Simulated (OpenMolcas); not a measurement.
**Multiconfigurational calculation for Nb³⁺**

System: Nb³⁺.
Method: state-averaged CASSCF, active space 2 electrons in the shell 4d, basis ANO-RCC-VTZP, DKH2 scalar Hamiltonian, spin-orbit coupling by RASSI with atomic mean-field integrals (OpenMolcas).

## Input file
```
&GATEWAY
Coord
1

Nb 0.0 0.0 0.0
Basis=ANO-RCC-VTZP
Group=XYZ
NoMove
AngMom=0.0 0.0 0.0
AMFI
&SEWARD
&RASSCF
FileOrb=start.orb
Symmetry=1
Spin=3
nActEl=2 0 0
Inactive=9 9
Ras2=5 0
CIRoot=10 10 1
SDav=10
CIMx=300
Iter=120 100
PrWF=0.3
OrbListing=Nothing
MaxOrb=0
Atom
>>> COPY $Project.JobIph JOB001
&RASSCF
FileOrb=start.orb
Symmetry=1
Spin=1
nActEl=2 0 0
Inactive=9 9
Ras2=5 0
CIRoot=15 15 1
SDav=15
CIMx=300
Iter=120 100
PrWF=0.3
OrbListing=Nothing
MaxOrb=0
Atom
CIOnly
>>> COPY $Project.JobIph JOB002
&RASSI
NrOfJobIphs=2 10 15
1 2 3 4 5 6 7 8 9 10
1 2 3 4 5 6 7 8 9 10 11 12 13 14 15
IphNames
JOB001
JOB002
EJob
SpinOrbit
DIPRint=1.0
SOCoupling=1000.0
Subsets=2
MEES
Property=10
'ANGMOM' 1 'ANGMOM' 2 'ANGMOM' 3 'MLTPL  1' 1 'MLTPL  1' 2 'MLTPL  1' 3
'AMFI' 1 'AMFI' 2 'AMFI' 3 'MLTPL  2' 6
SOProperty=3
'ANGMOM' 1 'ANGMOM' 2 'ANGMOM' 3
```

The file start.orb holds starting orbitals from an earlier step. A driver script formed the levels outside the program, from RASSI's spin-orbit matrix and the active-space energies, averaged over the components of each term or state.

Hardware: 1 thread of Arm Neoverse V2, 24 GiB of memory available, shared host.

Command:
```bash
OMP_NUM_THREADS=1 MOLCAS_MEM=2252 MOLCAS_PROJECT=a pymolcas a.inp > a.log  # once for each step of the input, in one work folder
```

## Log (extracts)
```
--- SEWARD ---
Basis set label: NB.ANO-RCC...7S6P4D2F1G.

      Electronic valence basis set:
      ------------------
      Associated Effective Charge  41.000000 au
      Associated Actual Charge     41.000000 au
      Nuclear Model: Point charge

      Shell  nPrim  nBasis  Cartesian Spherical Contaminant
         s      21       7        X
         p      18       6        X
         d      13       4                 X
         f       6       2                 X
         g       4       1                 X
                  Relativistic Douglas-Kroll-Hess integrals:
                    - DKH order of Hamiltonian: 2
                    - DKH order of Properties : 0
                  Atomic mean-field integrals
--- RASSCF ---
Wave function specifications:
      -----------------------------

      Number of closed shell electrons          36
      Number of electrons in active shells       2
      Max number of holes in RAS1 space          0
      Max nr of electrons in RAS3 space          0
      Number of inactive orbitals               18
      Number of active orbitals                  5
      Number of secondary orbitals              45
      Spin quantum number                      1.0
      State symmetry                             1
Orbital specifications:
      -----------------------

      Symmetry species                           1   2
                                                ag  au
      Frozen orbitals                            0   0
      Inactive orbitals                          9   9
      Active orbitals                            5   0
      RAS1 orbitals                              0   0
      RAS2 orbitals                              5   0
      RAS3 orbitals                              0   0
      Secondary orbitals                        22  23
      Deleted orbitals                           0   0
      Number of basis functions                 36  32
      Number of CSFs                            10
      Number of root(s) required                10
      Iter CI   SX   CI       RASSCF       Energy    max ROT     max BLB   max BLB  Level Ln srch  Step   QN
          iter iter root      energy       change     param      element    value   shift minimum  type update
 Nr of preliminary CI iterations:   1
      Total energies have been shifted. Add                -3000.00 au
        1   1    8    0  -815.07006856    0.00E+00   2.48E-01*   7  13 2 -1.81E-01*  0.00   0.00    SX    NO
        2   1    8    0  -815.18385451   -1.14E-01*  4.17E-02    9  17 1 -7.49E-02*  0.00   0.00    SX    NO
        3   1    8    0  -815.18866605   -4.81E-03*  2.32E-02    7  13 2 -1.86E-02*  0.00   0.00    SX    NO
        4   1    7    0  -815.18938759   -7.22E-04*  9.86E-03    9  15 2  8.61E-03*  0.00   0.00    SX    NO
        5   1    7    0  -815.18950513   -1.18E-04*  3.14E-03    7  13 2 -3.24E-03*  0.00   0.70    QN   YES
        6   1    5    0  -815.18953216   -2.70E-05* -6.52E-05    4  10 1  9.41E-05   0.00   1.02    QN   YES
        7   1    5    0  -815.18953218   -2.04E-08* -1.63E-05    9  17 1 -2.57E-05   0.00   0.84    QN   YES
        8   1    4    0  -815.18953218   -1.32E-09  -1.22E-06    9  17 1 -1.73E-06   0.00   0.98    QN   YES
      Convergence after  8 iterations
        9   1    4    0  -815.18953218   -7.28E-12  -1.22E-06    9  17 1 -1.63E-07   0.00   0.98    QN   YES
      Natural orbitals and occupation numbers for root  1
      sym 1:   0.938544   0.061456  -0.000000   0.938544   0.061456
      Natural orbitals and occupation numbers for root  2
      sym 1:   0.257394   0.257394  -0.000000   0.742606   0.742606
      Natural orbitals and occupation numbers for root  3
      sym 1:   0.113670   0.886330   0.886330   0.113670   0.000000
::    RASSCF root number  1 Total energy:  -3815.20508904
::    RASSCF root number  2 Total energy:  -3815.20508904
::    RASSCF root number  3 Total energy:  -3815.20508904
::    RASSCF root number  4 Total energy:  -3815.20508904
::    RASSCF root number  5 Total energy:  -3815.20508904
::    RASSCF root number  6 Total energy:  -3815.20508904
::    RASSCF root number  7 Total energy:  -3815.20508904
::    RASSCF root number  8 Total energy:  -3815.15323284
::    RASSCF root number  9 Total energy:  -3815.15323284
::    RASSCF root number 10 Total energy:  -3815.15323284
--- RASSCF ---
Wave function specifications:
      -----------------------------

      Number of closed shell electrons          36
      Number of electrons in active shells       2
      Max number of holes in RAS1 space          0
      Max nr of electrons in RAS3 space          0
      Number of inactive orbitals               18
      Number of active orbitals                  5
      Number of secondary orbitals              45
      Spin quantum number                      0.0
      State symmetry                             1
Orbital specifications:
      -----------------------

      Symmetry species                           1   2
                                                ag  au
      Frozen orbitals                            0   0
      Inactive orbitals                          9   9
      Active orbitals                            5   0
      RAS1 orbitals                              0   0
      RAS2 orbitals                              5   0
      RAS3 orbitals                              0   0
      Secondary orbitals                        22  23
      Deleted orbitals                           0   0
      Number of basis functions                 36  32
      Number of CSFs                            15
      Number of root(s) required                15
      Iter CI   SX   CI       RASSCF       Energy    max ROT     max BLB   max BLB  Level Ln srch  Step   QN
          iter iter root      energy       change     param      element    value   shift minimum  type update
 Nr of preliminary CI iterations:   1
        1   1    0    0 -3815.13706790    0.00E+00   0.00E+00   13  21 1 -4.24E-03*  0.00   0.00    SX    NO
      Natural orbitals and occupation numbers for root  1
      sym 1:   0.571429   0.024543   0.516632   0.315968   0.571429
      Natural orbitals and occupation numbers for root  2
      sym 1:   0.052817   0.571429   0.545493   0.571429   0.258833
      Natural orbitals and occupation numbers for root  3
      sym 1:   0.166620   0.570177   0.120346   0.571429   0.571429
::    RASSCF root number  1 Total energy:  -3815.16011965
::    RASSCF root number  2 Total energy:  -3815.16011965
::    RASSCF root number  3 Total energy:  -3815.16011965
::    RASSCF root number  4 Total energy:  -3815.16011965
::    RASSCF root number  5 Total energy:  -3815.16011965
::    RASSCF root number  6 Total energy:  -3815.13592010
::    RASSCF root number  7 Total energy:  -3815.13592010
::    RASSCF root number  8 Total energy:  -3815.13592010
::    RASSCF root number  9 Total energy:  -3815.13592010
::    RASSCF root number 10 Total energy:  -3815.13592010
::    RASSCF root number 11 Total energy:  -3815.13592010
::    RASSCF root number 12 Total energy:  -3815.13592010
::    RASSCF root number 13 Total energy:  -3815.13592010
::    RASSCF root number 14 Total energy:  -3815.13592010
::    RASSCF root number 15 Total energy:  -3815.03213933
--- RASSI ---
SPIN-FREE ENERGIES:
  (Shifted by EMIN (a.u.) =      -3815.2050890371)

 SF State       Relative EMIN(au)   Rel lowest level(eV)    D:o, cm**(-1)      L_eff

     1             0.0000000000        0.0000000000              0.0000         3.0
     2             0.0000000000        0.0000000000              0.0000         3.0
     3             0.0000000000        0.0000000000              0.0000         3.0
     4             0.0000000000        0.0000000000              0.0000         3.0
     5             0.0000000000        0.0000000000              0.0000         3.0
     6             0.0000000000        0.0000000000              0.0000         3.0
     7             0.0000000000        0.0000000000              0.0000         3.0
    11             0.0449693845        1.2236792905           9869.6391         2.0
    12             0.0449693845        1.2236792905           9869.6391         2.0
    13             0.0449693845        1.2236792905           9869.6391         2.0
    14             0.0449693845        1.2236792905           9869.6391         2.0
    15             0.0449693845        1.2236792905           9869.6391         2.0
    10             0.0518561927        1.4110788884          11381.1188         1.0
     8             0.0518561927        1.4110788884          11381.1188         1.0
     9             0.0518561927        1.4110788884          11381.1188         1.0
    16             0.0691689411        1.8821827716          15180.8278         4.0
    17             0.0691689411        1.8821827716          15180.8278         4.0
    18             0.0691689411        1.8821827716          15180.8278         4.0
    19             0.0691689411        1.8821827716          15180.8278         4.0
    20             0.0691689411        1.8821827716          15180.8278         4.0
    21             0.0691689411        1.8821827716          15180.8278         4.0
    22             0.0691689411        1.8821827716          15180.8278         4.0
    23             0.0691689411        1.8821827716          15180.8278         4.0
    24             0.0691689411        1.8821827716          15180.8278         4.0
    25             0.1729497035        4.7062011828          37958.0724         0.0
     Dipole printing threshold changed to   1.00000000E+00
Eigenvalues of complex Hamiltonian:
   -----------------------------------
  (Shifted by EMIN (a.u.) =      -3815.2050890371)

 SO State       Relative EMIN(au)   Rel lowest level(eV)    D:o, cm**(-1)     J-value

     1            -0.0062949453        0.0000000000              0.0000         1.2
     2            -0.0062949453        0.0000000000              0.0000         1.5
     3            -0.0062949453        0.0000000000              0.0000         1.6
     4            -0.0062949453        0.0000000000              0.0000         1.9
     5            -0.0062949453        0.0000000000              0.0000         1.5
     6            -0.0014717263        0.1312464755           1058.5742         2.6
     7            -0.0014717263        0.1312464755           1058.5742         2.3
     8            -0.0014717263        0.1312464755           1058.5742         1.7
     9            -0.0014717263        0.1312464755           1058.5742         2.3
    10            -0.0014717263        0.1312464755           1058.5742         2.8
    11            -0.0014717263        0.1312464755           1058.5742         2.7
    12            -0.0014717263        0.1312464755           1058.5742         2.1
    13             0.0042816563        0.2878039915           2321.2957         3.3
    14             0.0042816563        0.2878039915           2321.2957         3.0
    15             0.0042816563        0.2878039915           2321.2957         3.3
    16             0.0042816563        0.2878039915           2321.2957         3.6
    17             0.0042816563        0.2878039915           2321.2957         3.6
    18             0.0042816563        0.2878039915           2321.2957         2.2
    19             0.0042816563        0.2878039915           2321.2957         1.8
    20             0.0042816563        0.2878039915           2321.2957         3.6
    21             0.0042816563        0.2878039915           2321.2957         3.8
    22             0.0435326811        1.3558787883          10935.8999         1.6
    23             0.0435326811        1.3558787883          10935.8999         1.9
    24             0.0435326811        1.3558787883          10935.8999         1.6
    25             0.0435326811        1.3558787883          10935.8999         1.6
    26             0.0435326811        1.3558787883          10935.8999         1.1
    27             0.0484950500        1.4909117248          12025.0140         0.0
    28             0.0503844664        1.5423253638          12439.6930         0.6
    29             0.0503844664        1.5423253638          12439.6930         0.6
    30             0.0503844664        1.5423253638          12439.6930         1.0
    31             0.0551726625        1.6726188169          13490.5806         1.8
    32             0.0551726625        1.6726188169          13490.5806         1.0
    33             0.0551726625        1.6726188169          13490.5806         2.0
    34             0.0551726625        1.6726188169          13490.5806         1.8
    35             0.0551726625        1.6726188169          13490.5806         1.0
    36             0.0693024636        2.0571102918          16591.7134         3.1
    37             0.0693024636        2.0571102918          16591.7134         2.5
    38             0.0693024636        2.0571102918          16591.7134         1.8
    39             0.0693024636        2.0571102918          16591.7134         3.6
    40             0.0693024636        2.0571102918          16591.7134         3.2
    41             0.0693024636        2.0571102918          16591.7134         3.5
Weights of the five most important spin-orbit-free states for each spin-orbit state.

 SO State  Total energy (au)           Spin-free states, spin, and weights
 -------------------------------------------------------------------------------------------------------
    1        -0.006295       7 1.0  0.2285    4 1.0  0.1749    5 1.0  0.1568    6 1.0  0.1562    1 1.0  0.1468
    2        -0.006295       7 1.0  0.2852    6 1.0  0.2724    1 1.0  0.1358    2 1.0  0.1140    5 1.0  0.0789
    3        -0.006295       5 1.0  0.1731    3 1.0  0.1713    4 1.0  0.1537    2 1.0  0.1514    1 1.0  0.1338
    4        -0.006295       2 1.0  0.3171    3 1.0  0.2509    4 1.0  0.1049    5 1.0  0.1038    1 1.0  0.1029
    5        -0.006295       4 1.0  0.2117    5 1.0  0.1960    1 1.0  0.1891    3 1.0  0.1528    2 1.0  0.0887
    6        -0.001472       2 1.0  0.2565    7 1.0  0.2252    6 1.0  0.1559    3 1.0  0.1316    5 1.0  0.1048
    7        -0.001472       2 1.0  0.3132    6 1.0  0.2786    1 1.0  0.2066    4 1.0  0.0686    3 1.0  0.0636
    8        -0.001472       7 1.0  0.5397    6 1.0  0.1182    1 1.0  0.0937    4 1.0  0.0755    3 1.0  0.0752
    9        -0.001472       6 1.0  0.3194    1 1.0  0.2110    3 1.0  0.1347    7 1.0  0.1094    5 1.0  0.0965
   10        -0.001472       3 1.0  0.3613    5 1.0  0.3043    1 1.0  0.1163    2 1.0  0.1125    4 1.0  0.0687
   11        -0.001472       5 1.0  0.3233    3 1.0  0.2125    4 1.0  0.1370    2 1.0  0.1153    1 1.0  0.0995
   12        -0.001472       4 1.0  0.5568    1 1.0  0.1823    5 1.0  0.1294    2 1.0  0.0631    6 1.0  0.0296
```

## Spin-orbit levels, grouped by J and assigned

```
Configuration  Level  E (cm⁻¹)  LS purity (%)  Landé g
          4d²    ³F₂         0             99    0.669
          4d²    ³F₃     1,059            100    1.084
          4d²    ³F₄     2,321            100    1.250
          4d²    ¹D₂    10,940             83    1.077
          4d²    ³P₀    12,030            100        –
          4d²    ³P₁    12,440            100    1.501
          4d²    ³P₂    13,490             84    1.422
          4d²    ¹G₄    16,590            100    1.001
          4d²    ¹S₀    39,430            100        –
```

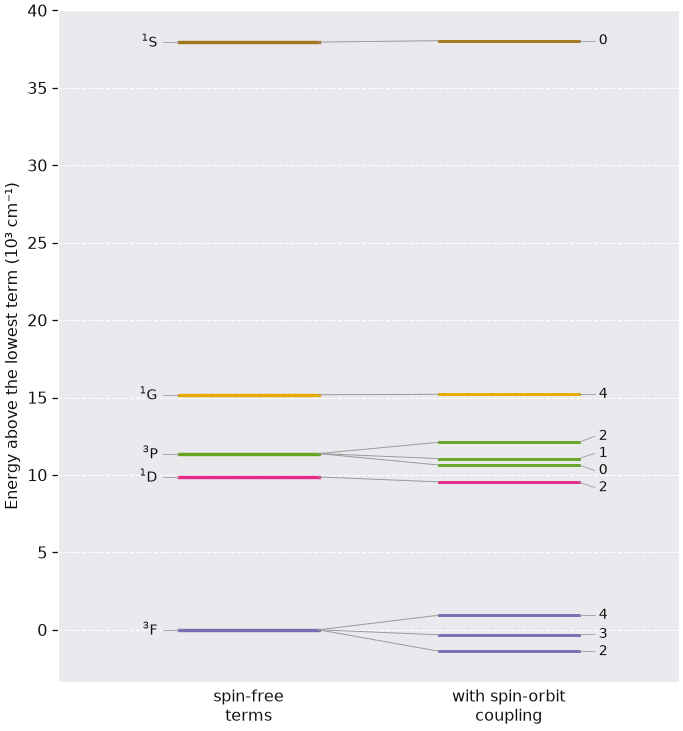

*Terms of Nb³⁺ (niobium, Z = 41) without and with spin-orbit coupling; numbers at the right are J.*

³F (at 0) splits over 2,320 cm⁻¹ into J = 2, 3, 4 from the bottom up (normal); ¹D (at 9,870 cm⁻¹) gives the one level J = 2; ³P (at 11,400 cm⁻¹) splits over 1,470 cm⁻¹ into J = 0, 1, 2 from the bottom up (normal); ¹G (at 15,200 cm⁻¹) gives the one level J = 4; ¹S (at 38,000 cm⁻¹) gives the one level J = 0. The ground level lies 1,380 cm⁻¹ below the lowest term.

## Summary

| quantity | value |
| --- | --- |
| outcome | converged |
| lowest level | 4d² ³F₂ |
| first excited level | 4d² ³F₃, 1,059 cm⁻¹ |
| energy of the lowest spin-free term | −3815.20509 hartree |
| energy of the lowest spin-orbit level | −3815.21138 hartree |
| largest spread among components of a term | 0.0 cm⁻¹ |
| wall time | 3.8 s |

## Notes

Without dynamic correlation the splittings between terms come out too large, often by 20 to 50 %.
